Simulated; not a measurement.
Single-point calculation of CrI2 (part 1 of 2)

The run: single-point calculation of CrI2 (6 atoms in the cell). Method and program: DFT PBE+U, scalar-relativistic, plane waves, PAW, Ueff = 3.7 eV on Cr d, spin-polarised.

The structure derives from an entry of the Crystallography Open Database. It belongs to a series of runs on one base structure; here: from atoms, symmetry kept, no search for lower states. Figures and captions count atoms from 1; the log counts them from 0 in places.

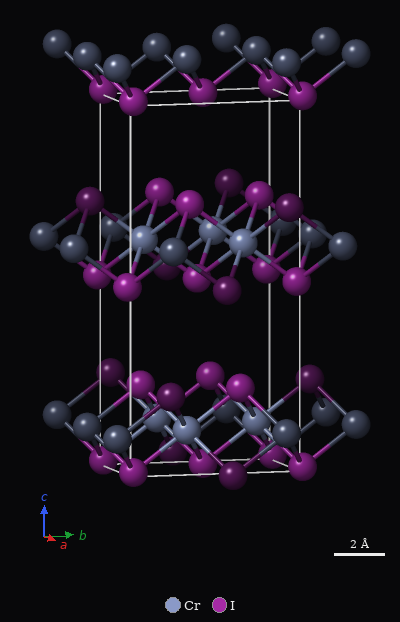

**Figure 1.** The structure as given in the input (ball-and-stick view of the cell 2 times as large as that of the calculation, set on its symmetry axes, seen slightly off an axis; neighbours outside the cell are drawn fainter). An atom can appear more than once, as a periodic image. Near neighbours in the periodic cell (some may lie outside the picture): Cr has 6 I at 2.78 to 3.02 Å; I has 3 Cr at 2.78 to 3.02 Å.

Input file:
```yaml
crystal:
  lattice:
    - [2.1732454339, -3.5450653369, 0.0]
    - [2.1732454339, 3.5450653369, 0.0]
    - [0.0, 0.0, 15.0320505705]
  atoms:
    - { symbol: Cr, position: [0.3336627141, 0.6663372859, 0.8796575979], spin: 4.19 }
    - { symbol: Cr, position: [0.6663372859, 0.3336627141, 0.3796575979], spin: 4.19 }
    - { symbol: I, position: [0.6498860001, 0.3501139999, 0.7707004189] }
    - { symbol: I, position: [0.3501139999, 0.6498860001, 0.2707004189] }
    - { symbol: I, position: [0.9825661724, 0.0174338276, 0.4886419833] }
    - { symbol: I, position: [0.0174338276, 0.9825661724, -0.0113580167] }
basis:
  ecutwfc: 420
  ecutrho_ratio: 4
kpoints:
  mp_grid: { grid: [6, 6, 1] }
hamiltonian:
  xc: pbe
  hubbard: { sites: [{ species: Cr, l: d, u_eff: 3.7 }] }
scf:
  occupations: { method: gaussian, width: 0.05 }
  lower_state_search: "off"
output:
  forces: true
  stress: true
  eigenvalues: true
  populations: true
  hubbard: { sites: [{ species: Cr, l: d }] }
magnetization:
  spin_polarized: true
```

Machine: 4 threads of Arm Neoverse V1, 24 GiB of memory available, shared host.

Command:
```bash
dft run input.yaml --threads 4 --pin off --max-ram 7168MiB --backend cpu --events-out ev --progress --plain --runs-dir out
```

What the program printed:
```
Cr: projections on atomic orbitals take those of the free atom [Ne] 3s2 3p6 3d5 4s1, of charge +0.00 (hamiltonian.pseudopotentials.projection_atoms); the dataset's partial waves leave at most 7.0e-7 of an orbital's norm unspanned inside its sphere
I: projections on atomic orbitals take those of the free atom [Kr] 4d10 5s2 5p5, of charge +0.00 (hamiltonian.pseudopotentials.projection_atoms); the dataset's partial waves leave at most 9.4e-6 of an orbital's norm unspanned inside its sphere
Engine: dft, aarch64-unknown-linux-gnu
Pseudopotentials: kind: paw
Pseudopotential: Cr, paw, valence charge 14, recommended cutoff 420 eV (normal), Cr.paw
Pseudopotential: I, paw, valence charge 17, recommended cutoff 420 eV (normal), I.paw
Functional definition: PBE
  parameter kappa = 0.804
  parameter beta = 0.06672455060314922
  exchange = pbe_x(kappa = kappa, mu = beta*pi^2/3)
  correlation = pbe_c(beta = beta)
Crystal: 6 atoms, lattice volume = 231.623 Å³
Basis set: ecut = 420 eV, 4499 PW (Γ), exchange–correlation on 60×60×216 points (8 copies of the dense FFT grid, shifted against one another)
Bands: 63, of which v1, the nominal top of the filled ones, is band 48 counted from 1 (47 counted from 0)
Symmetry: 4 space group operations
Space group: Cmc21 (ITA 36), of the structure as read, at distance tolerance 6.1e-5 Å
Magnetic group: BNS 36.172 (UNI 270), of the structure as read, at distance tolerance 6.1e-5 Å
k-points: 13 of 36
Non-local potential: Cr, projectors of the file, l = 0: 3, l = 1: 2, l = 2: 3, l = 3: 1
Non-local potential: I, projectors of the file, l = 0: 2, l = 1: 2, l = 2: 2, l = 3: 2
PAW form: soft (Blöchl's): semilocal exchange-correlation on the pseudo side does not see the compensation charge
PAW one-centre angular grid: Cr, 590 points (default); XC on 64 Gauss nodes
PAW one-centre angular grid: I, 590 points (default); XC on 64 Gauss nodes
Initial density: superposition of atomic densities (chi_scale 0.1, normalization cell, long waves kept (reshape's long-wave potential 0.15 eV rms))
Starting moments: Σ|m| = 8.38 μB on 2 of 6 sites
Initial wavefunctions: pseudopotential atomic-orbital guess
Functional: x = pbe(κ = 0.804, μ = 0.2195149727645171), c = pbe(β = 0.06672455060314922)
SCF iter   1: F=—  HF=-36807.289490 eV  |F-HF|=—  |Δ(HF+E_count)|=         —  Δρ=4.02e-2 (↑4.02e-2 ↓1.47e-2)  dr2=8.15e0  dr2_m=1.16e0  M=8.000 μB ∫|m|=10.166 μB  β_m=0.30  ethr=3.10e-3  ⟨swp⟩=8.5  Hψ=7100  notcnv=0  defer=14
preconditioner: auto → none  [metal: Δε(μ)=0.027 eV  Ē_g=9.106 eV  σ=0.050 eV  W_gap=0.28  n_scr=52 (ndim 8)  ℏωp=15.4 eV  f_vac=0.196  D(μ)=5.20/eV (n_scr^D=38)  sad-step TF]
SCF iter   2: F=—  HF=-36806.495390 eV  |F-HF|=—  |Δ(HF+E_count)|=   7.94e-1  Δρ=1.87e-2 (↑1.87e-2 ↓1.19e-2)  dr2=3.06e0  dr2_m=3.12e-1  M=8.000 μB ∫|m|=9.907 μB  β_m=0.30  ethr=3.10e-3  ⟨swp⟩=2.9  Hψ=2442  notcnv=0  defer=146
SCF iter   3: F=—  HF=-36805.992747 eV  |F-HF|=—  |Δ(HF+E_count)|=   5.03e-1  Δρ=8.27e-3 (↑8.27e-3 ↓7.83e-3)  dr2=1.48e-1  dr2_m=7.52e-2  M=8.000 μB ∫|m|=9.561 μB  β_m=0.30  ethr=3.10e-3  ⟨swp⟩=3.6  Hψ=2393  notcnv=0  defer=146
Mixer restart at iter 3: flushing history
spin-set hold released at iteration 3 (the charge has settled, or the pull on large starting moments outlasts its swing): the magnetisation degrees of freedom join the quasi-Newton model from the next iteration; the mixer history was flushed
SCF iter   4: F=—  HF=-36806.125005 eV  |F-HF|=—  |Δ(HF+E_count)|=   1.32e-1  Δρ=7.80e-3 (↑7.80e-3 ↓5.00e-3)  dr2=5.24e-2  dr2_m=6.15e-2  M=8.000 μB ∫|m|=9.549 μB  β_m=0.65  ethr=1.54e-4  ⟨swp⟩=2.8  Hψ=2752  notcnv=0  defer=150
SCF iter   5: F=—  HF=-36806.522100 eV  |F-HF|=—  |Δ(HF+E_count)|=   3.97e-1  Δρ=1.10e-2 (↑1.10e-2 ↓1.64e-3)  dr2=4.05e-1  dr2_m=5.32e-2  M=8.000 μB ∫|m|=9.119 μB  β_m=0.64  ethr=5.45e-5  ⟨swp⟩=2.9  Hψ=3229  notcnv=0  defer=144
SCF iter   6: F=—  HF=-36806.549460 eV  |F-HF|=—  |Δ(HF+E_count)|=   2.74e-2  Δρ=4.21e-3 (↑4.21e-3 ↓3.85e-3)  dr2=2.72e-1  dr2_m=3.31e-3  M=8.000 μB ∫|m|=9.189 μB  β_m=0.52  ethr=5.45e-5  ⟨swp⟩=4.1  Hψ=3961  notcnv=0  defer=150
SCF iter   7: F=—  HF=-36806.507985 eV  |F-HF|=—  |Δ(HF+E_count)|=   4.15e-2  Δρ=1.95e-3 (↑1.95e-3 ↓1.16e-3)  dr2=1.00e-2  dr2_m=4.41e-3  M=8.000 μB ∫|m|=9.080 μB  β_m=0.54  ethr=5.45e-5  ⟨swp⟩=3.6  Hψ=3548  notcnv=0  defer=153
SCF iter   8: F=—  HF=-36806.509534 eV  |F-HF|=—  |Δ(HF+E_count)|=   1.55e-3  Δρ=1.70e-3 (↑1.70e-3 ↓4.72e-4)  dr2=5.24e-3  dr2_m=2.38e-3  M=8.000 μB ∫|m|=9.052 μB  β_m=0.62  ethr=1.04e-5  ⟨swp⟩=3.0  Hψ=3113  notcnv=0  defer=151
SCF iter   9: F=—  HF=-36806.511564 eV  |F-HF|=—  |Δ(HF+E_count)|=   2.03e-3  Δρ=4.81e-4 (↑4.81e-4 ↓2.07e-4)  dr2=2.28e-4  dr2_m=2.33e-4  M=8.000 μB ∫|m|=9.012 μB  β_m=0.67  ethr=5.46e-6  ⟨swp⟩=2.0  Hψ=2169  notcnv=0  defer=151
SCF iter  10: F=—  HF=-36806.512215 eV  |F-HF|=—  |Δ(HF+E_count)|=   6.50e-4  Δρ=1.09e-4 (↑1.09e-4 ↓7.02e-5)  dr2=7.37e-6  dr2_m=1.46e-5  M=8.000 μB ∫|m|=8.981 μB  β_m=0.81  ethr=2.38e-7  ⟨swp⟩=2.4  Hψ=2761  notcnv=0  defer=151
SCF iter  11: F=—  HF=-36806.512114 eV  |F-HF|=—  |Δ(HF+E_count)|=   1.00e-4  Δρ=2.62e-5 (↑2.62e-5 ↓1.82e-5)  dr2=3.66e-6  dr2_m=2.73e-7  M=8.000 μB ∫|m|=8.969 μB  β_m=0.77  ethr=7.67e-9  ⟨swp⟩=2.7  Hψ=2952  notcnv=0  defer=151
SCF iter  12: F=—  HF=-36806.512114 eV  |F-HF|=—  |Δ(HF+E_count)|=   9.34e-8  Δρ=1.21e-5 (↑1.21e-5 ↓5.73e-6)  dr2=5.22e-7  dr2_m=9.48e-8  M=8.000 μB ∫|m|=8.969 μB  β_m=0.82  ethr=3.81e-9  ⟨swp⟩=2.0  Hψ=2676  notcnv=0  defer=151
SCF iter  13: F=—  HF=-36806.512115 eV  |F-HF|=—  |Δ(HF+E_count)|=   4.88e-7  Δρ=7.34e-6 (↑7.34e-6 ↓2.84e-6)  dr2=3.84e-7  dr2_m=3.03e-8  M=8.000 μB ∫|m|=8.969 μB  β_m=0.83  ethr=5.44e-10  ⟨swp⟩=2.3  Hψ=2716  notcnv=0  defer=151
SCF iter  14: F=—  HF=-36806.512115 eV  |F-HF|=—  |Δ(HF+E_count)|=   1.70e-7  Δρ=5.42e-6 (↑5.42e-6 ↓3.26e-6)  dr2=3.42e-7  dr2_m=1.17e-8  M=8.000 μB ∫|m|=8.969 μB  β_m=0.70  ethr=4.00e-10  ⟨swp⟩=2.4  Hψ=2671  notcnv=0  defer=151
SCF iter  15: F=—  HF=-36806.512115 eV  |F-HF|=—  |Δ(HF+E_count)|=   2.01e-8  Δρ=4.30e-6 (↑4.30e-6 ↓1.35e-6)  dr2=1.29e-7  dr2_m=7.07e-9  M=8.000 μB ∫|m|=8.969 μB  β_m=0.60  ethr=3.56e-10  ⟨swp⟩=2.6  Hψ=2634  notcnv=0  defer=151
iter 16 met the thresholds in force, and the SCF goes on: an eigenvalue changes by 0.24 meV, over its tolerance of 0.07 meV (output.eigenvalues, Limitations)
SCF iter  16: F=-36806.512115 eV  HF=-36806.512115 eV  |F-HF|=2.49e-8  |Δ(HF+E_count)|=   4.93e-9  Δρ=1.34e-6 (↑1.34e-6 ↓9.31e-7)  dr2=3.06e-8  dr2_m=9.01e-10  M=8.000 μB ∫|m|=8.969 μB  β_m=0.48  ethr=1.04e-10  ⟨swp⟩=13.9  Hψ=7720  notcnv=0
iter 17 met the thresholds in force, and the SCF goes on: an eigenvalue changes by 0.09 meV, over its tolerance of 0.06 meV (output.eigenvalues, Limitations)
SCF iter  17: F=-36806.512115 eV  HF=-36806.512115 eV  |F-HF|=1.11e-9  |Δ(HF+E_count)|=   4.18e-9  Δρ=8.22e-7 (↑8.22e-7 ↓4.31e-7)  dr2=2.82e-9  dr2_m=5.21e-10  M=8.000 μB ∫|m|=8.969 μB  β_m=1.00  ethr=3.18e-11  ⟨swp⟩=2.2  Hψ=4506  notcnv=0
Mixer restart at iter 17: flushing history
SCF iter  18: F=-36806.512115 eV  HF=-36806.512115 eV  |F-HF|=3.63e-8  |Δ(HF+E_count)|=   8.29e-9  Δρ=2.40e-6 (↑2.40e-6 ↓7.49e-7)  dr2=3.90e-8  dr2_m=1.72e-9  M=8.000 μB ∫|m|=8.969 μB  ethr=2.94e-12  ⟨swp⟩=1.2  Hψ=4775  notcnv=0
SCF 1 converged in 18 iterations: F = -36806.512115 eV  dr2 = 3.90e-8
  greatest PAW one-centre occupation: 1.000 electrons in one spin orbital (limit 2), on the Cr atom at site 0 (counted from 0), in its partial waves of l = 0
```

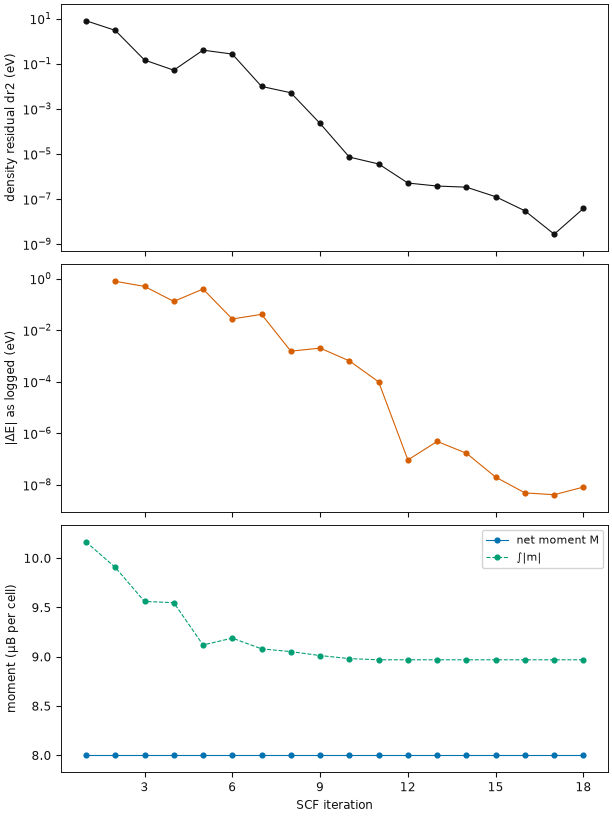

**Figure 2.** Convergence of the self-consistent field: density residual dr2, size of the energy change and magnetic moment against the SCF iteration. The residual falls unevenly and jumps up by a factor of two or more 2 times on the way down. The net moment stays at 8.0 μB per cell.

```
SCF converged after 18 iterations
an eigenvalue changed by more than its tolerance at an iteration that met the thresholds in force, so the SCF went on 2 times, its first undamped step at iteration 17: the last check found none over its tolerance
Magnetization: 8.0000 μB (52.0000 up, 44.0000 down)
Absolute magnetization: 8.9736 μB (∫|ρ↑−ρ↓|, with the PAW one-centre terms)
Spin contamination: 0.2477 ħ² per cell (⟨S²⟩ above its minimum at these occupations)
Per-site moments (μB) at R_I (Å): [(3.8105150512028843, 1.1453398750630062), (3.810515051202883, 1.145339875063006), (-0.08479171082892198, 1.1453398750630062), (-0.08479171082892108, 1.145339875063006), (-0.08486479734834432, 1.1454526208188716), (-0.08486479734834386, 1.1454526208188713)]
Free energy (F): -36806.512115 eV
Harris-Foulkes:  -36806.512115 eV  (|F-HF|=3.63e-8)
Internal energy: -36806.512115 eV  (E = F + TS)
E sigma→0 (E₀):  -36806.512115 eV
Fermi energy:    5.452726 eV
--- Per-component energies (eV) ---
  E_band       = -2253.914979
  E_kinetic    = 1433.477243
  E_local      = -14451.077214  (includes V_loc(G=0)·N_el)
  E_nonlocal   = -190.357049
  E_hartree    = 6994.531622
  E_xc         = -784.106030
  E_vxc        = -860.363082  (∫ρ·V_xc dr)
  E_hubbard    = 1.925288  (on-site DFT+U / exact-exchange correction)
  E_vhub       = -13.464733  (the Hubbard potential's part of the band-sum identity)
  E_paw        = -21666.687742  (= ΣΔE_a)
  E_vpaw       = -2161.207920  (= ΣTr[D̂ρ^β])
  E_aug_tail   = 0.000657  (compensation charges beyond the density's cutoff)
  E_ewald      = -8144.218890
  E_smearing   = -0.000000  (= −TS)
  E_closure    = 0.000000  (closes the sum)
  Σ components = -36806.512115   (vs F -36806.512115, Δ=0.00e0)
```

The PBE+U single point behind this (6 atoms in its input) needed 23 s of wall time on 4 threads of Arm Neoverse V1. The machine was shared, and the program was a development build.
